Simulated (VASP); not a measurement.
# Gap, carriers and strain in Be2C, part 3 of 6

Aim: the gap of Be2C, the masses at its band edges and their response to strain. The start is a cell from a database of measured crystal structures.

VASP 6.6.1, plane waves and PAW; the level of theory is named at each step.

So far, least gap on mesh and path (eV): step 3 (bands on a dense mesh) 1.18.

The database entry behind the starting cell differs from later determinations by our own check (0.1 to 0.3 % short, probably kX units), so it need not match the best structure at ambient conditions.

## 5. Dielectric tensor, Born charges and zone-centre modes (continued)

Level of this step: LDA; plane waves and PAW (Be, C) (VASP).

OUTCAR, selected parts (step 5):

```text
   k-points           NKPTS =    145   k-points in BZ     NKDIM =    145   number of bands    NBANDS=     10

   NELECT =       8.0000    total number of electrons

  Total       -1.0230095     -1.0230095     -1.0230095      0.0000000      0.0000000     -0.0000000
  in kB      -80.7581887    -80.7581887    -80.7581887      0.0000000      0.0000000     -0.0000000
  external PRESSURE =     -80.7581887 kB  Pullay stress =       0.0000000 kB

 POSITION                                       TOTAL-FORCE (eV/Angst)
 -----------------------------------------------------------------------------------
      1.08250      1.08250      1.08250         0.000000      0.000000      0.000000
      3.24750      3.24750      3.24750        -0.000000     -0.000000     -0.000000
      0.00000      0.00000      0.00000         0.000000      0.000000      0.000000
 -----------------------------------------------------------------------------------
    total drift:                               -0.000000     -0.000000      0.000000

 MACROSCOPIC STATIC DIELECTRIC TENSOR (including local field effects in DFT)
 ------------------------------------------------------
           6.945873    -0.000000    -0.000000
           0.000000     6.945873     0.000000
          -0.000000     0.000000     6.945873
 ------------------------------------------------------

 PIEZOELECTRIC TENSOR (including local field effects)  for field in x, y, z        (C/m^2)
          XX          YY          ZZ          XY          YZ          ZX
  --------------------------------------------------------------------------------
  x     0.00000     0.00000     0.00000     0.00000     0.00000     0.00000
  y     0.00000     0.00000     0.00000     0.00000     0.00000     0.00000
  z     0.00000     0.00000     0.00000     0.00000     0.00000     0.00000

 BORN EFFECTIVE CHARGES (including local field effects) (in |e|, cummulative output)
 ---------------------------------------------------------------------------------
 ion    1
    1     1.53963     0.00000     0.00000
    2    -0.00000     1.53963     0.00000
    3    -0.00000     0.00000     1.53963
 ion    2
    1     1.53963     0.00000     0.00000
    2    -0.00000     1.53963    -0.00000
    3     0.00000     0.00000     1.53963
 ion    3
    1    -3.07927     0.00000    -0.00000
    2     0.00000    -3.07927    -0.00000
    3     0.00000     0.00000    -3.07927

 Eigenvectors and eigenvalues of the dynamical matrix
 ----------------------------------------------------

   1 f  =   20.558965 THz   129.175789 2PiTHz  685.773269 cm-1    85.025011 meV
             X         Y         Z           dx          dy          dz
      1.082500  1.082500  1.082500     0.707107    0.000000   -0.000000
      3.247500  3.247500  3.247500    -0.707107   -0.000000    0.000000
      0.000000  0.000000  0.000000    -0.000000   -0.000000    0.000000

   2 f  =   20.558965 THz   129.175789 2PiTHz  685.773269 cm-1    85.025011 meV
             X         Y         Z           dx          dy          dz
      1.082500  1.082500  1.082500     0.000000   -0.707107    0.000000
      3.247500  3.247500  3.247500    -0.000000    0.707107   -0.000000
      0.000000  0.000000  0.000000    -0.000000    0.000000    0.000000

   3 f  =   20.558965 THz   129.175789 2PiTHz  685.773269 cm-1    85.025011 meV
             X         Y         Z           dx          dy          dz
      1.082500  1.082500  1.082500     0.000000   -0.000000   -0.707107
      3.247500  3.247500  3.247500     0.000000    0.000000    0.707107
      0.000000  0.000000  0.000000    -0.000000    0.000000   -0.000000

   4 f  =   18.660020 THz   117.244363 2PiTHz  622.431267 cm-1    77.171607 meV
             X         Y         Z           dx          dy          dz
      1.082500  1.082500  1.082500     0.425694    0.136846    0.006634
      3.247500  3.247500  3.247500     0.425694    0.136846    0.006634
      0.000000  0.000000  0.000000    -0.737366   -0.237037   -0.011492

   5 f  =   18.660020 THz   117.244363 2PiTHz  622.431267 cm-1    77.171607 meV
             X         Y         Z           dx          dy          dz
      1.082500  1.082500  1.082500    -0.001081    0.025009   -0.446497
      3.247500  3.247500  3.247500    -0.001081    0.025009   -0.446497
      0.000000  0.000000  0.000000     0.001873   -0.043320    0.773400

   6 f  =   18.660020 THz   117.244363 2PiTHz  622.431267 cm-1    77.171607 meV
             X         Y         Z           dx          dy          dz
      1.082500  1.082500  1.082500     0.137002   -0.425011   -0.024138
      3.247500  3.247500  3.247500     0.137002   -0.425011   -0.024138
      0.000000  0.000000  0.000000    -0.237308    0.736182    0.041810

   7 f/i=    0.001882 THz     0.011827 2PiTHz    0.062788 cm-1     0.007785 meV
             X         Y         Z           dx          dy          dz
      1.082500  1.082500  1.082500    -0.546461   -0.036950   -0.005359
      3.247500  3.247500  3.247500    -0.546461   -0.036950   -0.005359
      0.000000  0.000000  0.000000    -0.630963   -0.042663   -0.006188

   8 f/i=    0.001882 THz     0.011827 2PiTHz    0.062788 cm-1     0.007785 meV
             X         Y         Z           dx          dy          dz
      1.082500  1.082500  1.082500     0.006722   -0.020027   -0.547328
      3.247500  3.247500  3.247500     0.006722   -0.020027   -0.547328
      0.000000  0.000000  0.000000     0.007761   -0.023124   -0.631963

   9 f/i=    0.001882 THz     0.011827 2PiTHz    0.062788 cm-1     0.007785 meV
             X         Y         Z           dx          dy          dz
      1.082500  1.082500  1.082500     0.036726   -0.546120    0.020434
      3.247500  3.247500  3.247500     0.036726   -0.546120    0.020434
      0.000000  0.000000  0.000000     0.042405   -0.630569    0.023593

 MACROSCOPIC STATIC DIELECTRIC TENSOR IONIC CONTRIBUTION
 ------------------------------------------------------
           8.232351    -0.000000     0.000000
          -0.000000     8.232351    -0.000000
           0.000000    -0.000000     8.232351
 ------------------------------------------------------

 ELASTIC MODULI CONTR FROM IONIC RELAXATION (kBar)
 Direction    XX          YY          ZZ          XY          YZ          ZX
 --------------------------------------------------------------------------------
 XX          -0.0000     -0.0000     -0.0000      0.0000      0.0000      0.0000
 YY          -0.0000     -0.0000     -0.0000      0.0000      0.0000      0.0000
 ZZ          -0.0000     -0.0000     -0.0000      0.0000      0.0000      0.0000
 XY           0.0000      0.0000      0.0000    -56.8332      0.0000     -0.0000
 YZ           0.0000      0.0000      0.0000      0.0000    -56.8332      0.0000
 ZX           0.0000      0.0000      0.0000     -0.0000      0.0000    -56.8332
 --------------------------------------------------------------------------------

 PIEZOELECTRIC TENSOR IONIC CONTR  for field in x, y, z        (C/m^2)
          XX          YY          ZZ          XY          YZ          ZX
  --------------------------------------------------------------------------------
  x    -0.00000    -0.00000    -0.00000    -0.00000     0.00000    -0.00000
  y    -0.00000    -0.00000    -0.00000     0.00000     0.00000     0.00000
  z    -0.00000    -0.00000    -0.00000     0.00000    -0.00000    -0.00000

[... 8 parts as in an earlier step ...]

[... 2 further parts left out ...]
```

Energies printed during the response cycles are not total energies of the cell.

This step gave:

```yaml
irreducible_k_points: 145
pressure_of_the_cell: -8.076 GPa
largest_force_of_the_cell: 0 eV/Å
fermi_energy: 7.696 eV
gap_on_the_k_mesh: 1.176 eV
```

Electronic dielectric tensor with local fields:

```
6.95 0.00 0.00
0.00 6.95 0.00
0.00 0.00 6.95
```

Ionic part of the static dielectric tensor:

```
8.23 0.00 0.00
0.00 8.23 0.00
0.00 0.00 8.23
```

Born effective charge (e), principal values of the symmetric part by kind of site:

```csv
atom,atoms with these values,low,middle,high,mean
Be1,2,1.54,1.54,1.54,1.54
C3,1,-3.08,-3.08,-3.08,-3.08
```

In full for C3:

```
-3.08  0.00  0.00
 0.00 -3.08  0.00
 0.00  0.00 -3.08
```

Infrared lines, with heights relative to the strongest:

```csv
position (cm⁻¹),lines merged,"squared mode dipole, relative"
622,3,100
686,3,0.0
```

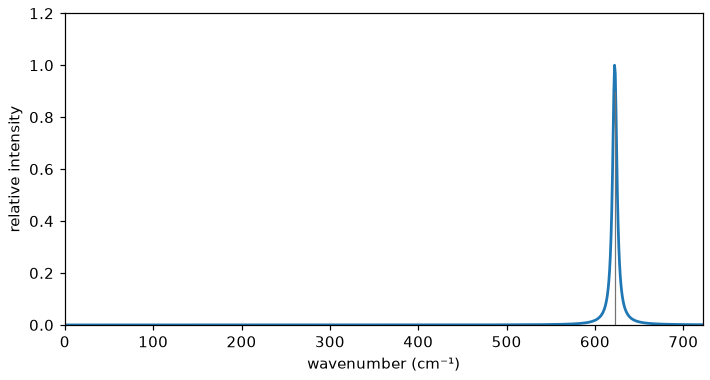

The infrared spectrum, broadened with Lorentzians of width 6 cm⁻¹; bars mark the lines.

Transverse limit, no LO-TO splitting. The modes at Γ (shares of kinetic energy by element, %):

```csv
mode,frequency (cm⁻¹),symmetry,IR,Be %,C %
1,-0.1,acoustic,8.5e-9,60,40
2,-0.1,acoustic,8.4e-9,60,40
3,-0.1,acoustic,8.6e-9,60,40
4,622.4,T1u,1.3,40,60
5,622.4,T1u,1.3,40,60
6,622.4,T1u,1.3,40,60
7,685.8,T2g,0,100,0
8,685.8,T2g,0,100,0
9,685.8,T2g,0,100,0
```

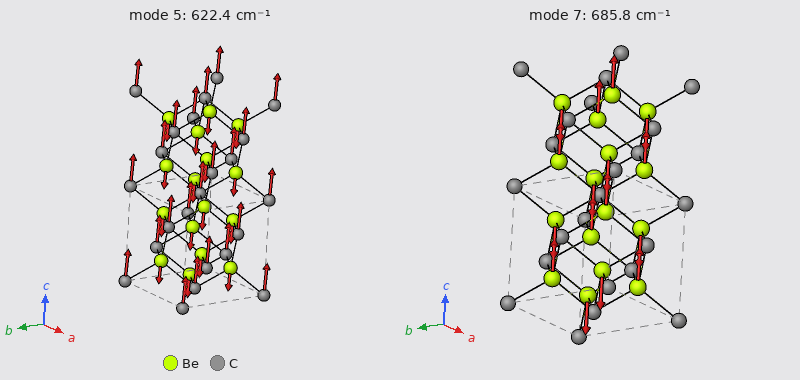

Displacement patterns of modes 5 and 7 at Γ; arrows are exaggerated. 1×1×2 conventional cells are drawn. Some periodic images of atoms are drawn too.

## 6. Bands on the mesh of the strain series

The unstrained gap is taken on the mesh of the strained cells, so that mesh errors cancel.

INCAR

```
SYSTEM = Be2C
PREC = Accurate
ENCUT = 520
EDIFF = 1E-06
NELM = 100
ISMEAR = 0
SIGMA = 0.02
LREAL = .FALSE.
ALGO = Normal
GGA = CA
NBANDS = 17
LORBIT = 11
LWAVE = .FALSE.
LCHARG = .FALSE.
KPAR = 4
ISIF = 2
```

POSCAR

```
Be2C
1.0
    0.0000000000      2.1650000000      2.1650000000
    2.1650000000      0.0000000000      2.1650000000
    2.1650000000      2.1650000000      0.0000000000
Be C
2 1
Direct
    0.2500000000      0.2500000000      0.2500000000
    0.7500000000      0.7500000000      0.7500000000
    0.0000000000      0.0000000000      0.0000000000
```

KPOINTS

```
Automatic mesh
0
Gamma
12 12 12
0 0 0
```

KPOINTS_OPT

```
Line mode
16
Line-mode
Reciprocal
  0.00000000   0.00000000   0.00000000 GAMMA
  0.50000000   0.00000000   0.50000000 X

  0.50000000   0.00000000   0.50000000 X
  0.50000000   0.25000000   0.75000000 W

  0.50000000   0.25000000   0.75000000 W
  0.37500000   0.37500000   0.75000000 K

  0.37500000   0.37500000   0.75000000 K
  0.00000000   0.00000000   0.00000000 GAMMA

  0.00000000   0.00000000   0.00000000 GAMMA
  0.50000000   0.50000000   0.50000000 L

  0.50000000   0.50000000   0.50000000 L
  0.62500000   0.25000000   0.62500000 U

  0.62500000   0.25000000   0.62500000 U
  0.50000000   0.25000000   0.75000000 W

  0.50000000   0.25000000   0.75000000 W
  0.50000000   0.50000000   0.50000000 L

  0.50000000   0.50000000   0.50000000 L
  0.37500000   0.37500000   0.75000000 K

  0.62500000   0.25000000   0.62500000 U
  0.50000000   0.00000000   0.50000000 X
```

Potentials, in the order of the species: Be and C (LDA family, release 64).

The run is started by

```console
$ mpirun -np 4 vasp_std
```

Output:

```text
[... set-up lines as in an earlier step ...]
 entering main loop
       N       E                     dE             d eps       ncg     rms          rms(c)
DAV:   1     0.268016834194E+00    0.26802E+00   -0.36503E+03  2448   0.425E+02
DAV:   2    -0.201254892070E+02   -0.20394E+02   -0.19429E+02  3325   0.923E+01
DAV:   3    -0.205954210856E+02   -0.46993E+00   -0.46830E+00  2755   0.102E+01
DAV:   4    -0.205961167729E+02   -0.69569E-03   -0.69565E-03  3112   0.476E-01
DAV:   5    -0.205961176126E+02   -0.83971E-06   -0.83969E-06  2796   0.162E-02    0.547E+00
DAV:   6    -0.194921662353E+02    0.11040E+01   -0.27759E+00  2639   0.561E+00    0.206E+00
DAV:   7    -0.194310437457E+02    0.61122E-01   -0.16765E-01  3059   0.179E+00    0.128E+00
DAV:   8    -0.194107854847E+02    0.20258E-01   -0.11861E-02  2830   0.612E-01    0.287E-01
DAV:   9    -0.194102985446E+02    0.48694E-03   -0.75482E-04  2894   0.125E-01    0.126E-01
DAV:  10    -0.194102847418E+02    0.13803E-04   -0.10107E-04  2827   0.471E-02    0.509E-03
DAV:  11    -0.194102843606E+02    0.38123E-06   -0.15484E-06  2475   0.637E-03
   1 F= -.19410284E+02 E0= -.19410284E+02  d E =-.906527E-58
 Start KPOINTS_OPT (optional k-point list driver)
k-point batch [1-72\160]
       N       E                     dE             ncg
DAV:   1     0.227305785663E+04   -0.16087E+05     2448
DAV:   2     0.850582198199E+03   -0.14225E+04     3190
DAV:   3     0.815949257011E+03   -0.34633E+02     2931
DAV:   4     0.815904731990E+03   -0.44525E-01     3028
DAV:   5     0.815904673820E+03   -0.58171E-04     3061
DAV:   6     0.815904673697E+03   -0.12219E-06     2611
[...]
k-point batch [145-160\160]
       N       E                     dE             ncg
DAV:   1     0.213979696549E+05   -0.57289E+04      552
DAV:   2     0.210900354052E+05   -0.30793E+03      715
DAV:   3     0.210840898665E+05   -0.59455E+01      609
DAV:   4     0.210840831331E+05   -0.67335E-02      768
DAV:   5     0.210840831266E+05   -0.64772E-05      663
DAV:   6     0.210840831266E+05   -0.79563E-08      704
```

Elapsed: 4.8 s, on 4 MPI ranks of Intel Xeon 6975P-C (Granite Rapids), shared host; peak memory 0.55 GiB.

From OUTCAR (step 6):

```text
   k-points           NKPTS =     72   k-points in BZ     NKDIM =     72   number of bands    NBANDS=     17

   NELECT =       8.0000    total number of electrons

 E-fermi :   7.7448

 k-point     2 :       0.0833    0.0000    0.0000
  band No.  band energies     occupation
      1      -7.2293      2.00000
      2       6.5486      2.00000
      3       7.2997      2.00000
      4       7.2997      2.00000
      5      11.8685      0.00000
      6      11.8685      0.00000
      7      12.2024      0.00000
      8      14.6203      0.00000
      9      19.7665      0.00000
    ...

  Total       -1.0240599     -1.0240599     -1.0240599     -0.0000000      0.0000000      0.0000000
  in kB      -80.8411051    -80.8411051    -80.8411051     -0.0000000      0.0000000      0.0000000
  external PRESSURE =     -80.8411051 kB  Pullay stress =       0.0000000 kB

 POSITION                                       TOTAL-FORCE (eV/Angst)
 -----------------------------------------------------------------------------------
      1.08250      1.08250      1.08250        -0.000000     -0.000000      0.000000
      3.24750      3.24750      3.24750        -0.000000      0.000000     -0.000000
      0.00000      0.00000      0.00000         0.000000     -0.000000      0.000000
 -----------------------------------------------------------------------------------
    total drift:                               -0.000000     -0.000000      0.000000

  FREE ENERGIE OF THE ION-ELECTRON SYSTEM (eV)
  ---------------------------------------------------
  free  energy   TOTEN  =       -19.4102843606 eV

  energy  without entropy=      -19.4102843606  energy(sigma->0) =      -19.41028436

[... 10 parts as in an earlier step ...]

[... 6 further parts left out ...]
```

This step gave:

```yaml
electronic_cycles: 11
bands: 17
irreducible_k_points: 72
fermi_energy: 7.745 eV
pressure: -8.084 GPa
```

Electronic bands along the path, in eV, zero at the valence-band top; v1 is the highest filled band, c1 the lowest empty one:

```csv
point,v3,v2,v1,c1,c2,c3,c4
Γ,0.00,0.00,0.00,4.02,4.02,4.02,6.86
X,-6.69,-4.74,-4.74,1.18,5.80,13.08,13.08
W,-6.28,-5.86,-5.86,5.67,8.11,9.50,9.50
K,-6.84,-6.23,-4.00,3.31,8.29,11.46,11.46
Γ,0.00,0.00,0.00,4.02,4.02,4.02,6.86
L,-8.68,-1.84,-1.84,4.92,4.92,7.12,9.71
U,-6.84,-6.23,-4.00,3.31,8.29,11.46,11.46
W,-6.28,-5.86,-5.86,5.67,8.11,9.50,9.50
L,-8.68,-1.84,-1.84,4.92,4.92,7.12,9.71
K,-6.84,-6.23,-4.00,3.31,8.29,11.46,11.46
jump to U,-6.84,-6.23,-4.00,3.31,8.29,11.46,11.46
X,-6.69,-4.74,-4.74,1.18,5.80,13.08,13.08
```

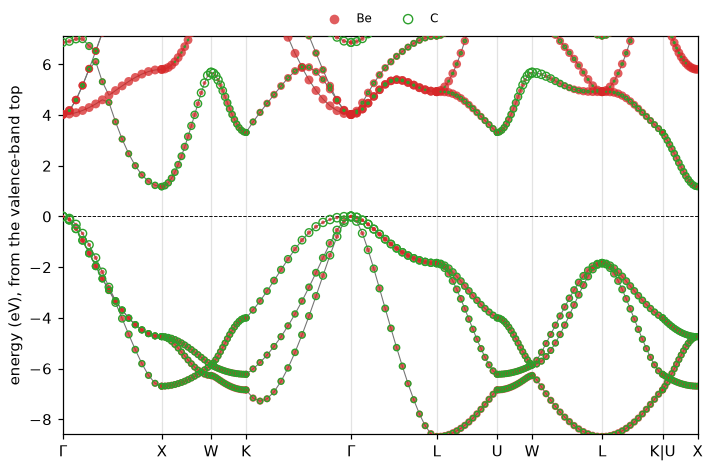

Electronic bands along the path; dots are coloured as in the legend, and their area grows with the weight.

On this path the gap is indirect, 1.18 eV, with the valence top at Γ and the conduction bottom at X. The least direct gap is 4.02 eV.

## 7. Strained cell, atoms relaxed, strain hydrostatic -0.5 %

Strain can move atoms inside the cell where symmetry leaves them free, so a relaxation comes before the gap is read.

INCAR, as its differences from that of step 6:

```diff
@@ -10,3 +10,3 @@
 GGA = CA
-NBANDS = 17
+NBANDS = 10
 LORBIT = 11
@@ -15,2 +15,5 @@
 KPAR = 4
+IBRION = 2
+NSW = 30
 ISIF = 2
+EDIFFG = -0.003
```

POSCAR

```
Be2C
1.0
    0.0000000000      2.1541750000      2.1541750000
    2.1541750000      0.0000000000      2.1541750000
    2.1541750000      2.1541750000      0.0000000000
Be C
2 1
Direct
    0.2500000000      0.2500000000      0.2500000000
    0.7500000000      0.7500000000      0.7500000000
    0.0000000000      0.0000000000      0.0000000000
```

KPOINTS is that of step 6.

The run is started by

```console
$ mpirun -np 4 vasp_std
```

Output:

```text
[... set-up lines as in an earlier step ...]
 entering main loop
       N       E                     dE             d eps       ncg     rms          rms(c)
DAV:   1    -0.129343540218E+01   -0.12934E+01   -0.39948E+03  1440   0.728E+02
DAV:   2    -0.200541915237E+02   -0.18761E+02   -0.17700E+02  1926   0.107E+02
DAV:   3    -0.206256616379E+02   -0.57147E+00   -0.57012E+00  1824   0.158E+01
DAV:   4    -0.206275592714E+02   -0.18976E-02   -0.18973E-02  1684   0.999E-01
DAV:   5    -0.206275635528E+02   -0.42814E-05   -0.42814E-05  1730   0.467E-02    0.552E+00
DAV:   6    -0.195089175246E+02    0.11186E+01   -0.34416E+00  1532   0.957E+00    0.214E+00
DAV:   7    -0.194436062754E+02    0.65311E-01   -0.18441E-01  1832   0.292E+00    0.126E+00
DAV:   8    -0.194229873456E+02    0.20619E-01   -0.16808E-02  1500   0.970E-01    0.214E-01
DAV:   9    -0.194227428869E+02    0.24446E-03   -0.60182E-04  1678   0.151E-01    0.104E-01
DAV:  10    -0.194227408216E+02    0.20653E-05   -0.80331E-05  1836   0.631E-02    0.629E-03
DAV:  11    -0.194227400812E+02    0.74042E-06   -0.40588E-06  1606   0.120E-02
   1 F= -.19422740E+02 E0= -.19422740E+02  d E =-.194227E+02
 curvature:   0.00 expect dE= 0.000E+00 dE for cont linesearch  0.000E+00
 trial: gam= 0.00000 g(F)=  0.692E-48 g(S)=  0.000E+00 ort = 0.000E+00 (trialstep = 0.100E+01)
 search vector abs. value=  0.100E-09
 reached required accuracy - stopping structural energy minimisation
```

Run time: 2.4 s. Hardware: 4 MPI ranks; peak memory 0.47 GiB; 7.5 s of CPU time.

OUTCAR, selected parts (step 7):

```text
   ENCUT  =  520.0 eV  38.22 Ry    6.18 a.u.   5.66  5.66  5.66*2*pi/ulx,y,z

   NELECT =       8.0000    total number of electrons

 E-fermi :   7.8061

 k-point     1 :       0.0000    0.0000    0.0000
  band No.  band energies     occupation
      1      -7.3019      2.00000
      2       7.6689      2.00000
      3       7.6689      2.00000
      4       7.6689      2.00000
      5      11.7190      0.00000
      6      11.7190      0.00000
      7      11.7190      0.00000
      8      14.6997      0.00000
      9      20.8019      0.00000
    ...

  Total       -0.6465882     -0.6465882     -0.6465882      0.0000000      0.0000000      0.0000000
  in kB      -51.8161866    -51.8161866    -51.8161866      0.0000000      0.0000000      0.0000000
  external PRESSURE =     -51.8161866 kB  Pullay stress =       0.0000000 kB

 POSITION                                       TOTAL-FORCE (eV/Angst)
 -----------------------------------------------------------------------------------
      1.07709      1.07709      1.07709        -0.000000     -0.000000     -0.000000
      3.23126      3.23126      3.23126         0.000000      0.000000      0.000000
      0.00000      0.00000      0.00000         0.000000      0.000000      0.000000
 -----------------------------------------------------------------------------------
    total drift:                               -0.000000     -0.000000      0.000000

  FREE ENERGIE OF THE ION-ELECTRON SYSTEM (eV)
  ---------------------------------------------------
  free  energy   TOTEN  =       -19.4227400812 eV

  energy  without entropy=      -19.4227400812  energy(sigma->0) =      -19.42274008

[... 5 parts as in an earlier step ...]

[... 12 further parts left out ...]
```

CONTCAR:

```
Be2C
   1.00000000000000
     0.0000000000000000    2.1541750000000000    2.1541750000000000
     2.1541750000000000    0.0000000000000000    2.1541750000000000
     2.1541750000000000    2.1541750000000000    0.0000000000000000
  Be              C
     2     1
Direct
     0.2500000000000000    0.2500000000000000    0.2500000000000000
     0.7500000000000000    0.7500000000000000    0.7500000000000000
     0.0000000000000000    0.0000000000000000    0.0000000000000000
```

The forces vanish from the start, and no atom moves.

This step gave:

| Quantity | Value |
| --- | --- |
| bands | 10 |
| free energy (TOTEN) | -19.42 eV |
| Fermi energy | 7.806 eV |
| pressure | -5.182 GPa |
| gap on the k-mesh | 1.184 eV |
| least direct gap on the k-mesh | 4.050 eV |

[end of part 3 of 6]

[Lines on the potential files, build, host, timing and source positions are cut from VASP's logs without a mark.]

[Logs are printed without paths, hosts, clocks, repeated set-up lines and the standing remarks that a program may print on its own settings, such as how far it seeks lower states.]

[Hosts, paths, dates, database ids (printed as entryN), source tags and the programs' standing remarks are cut or masked in the printed files.]

[In band tables of VASP the shares of atoms and orbitals are scaled to a sum of 1 inside the atoms' spheres.]
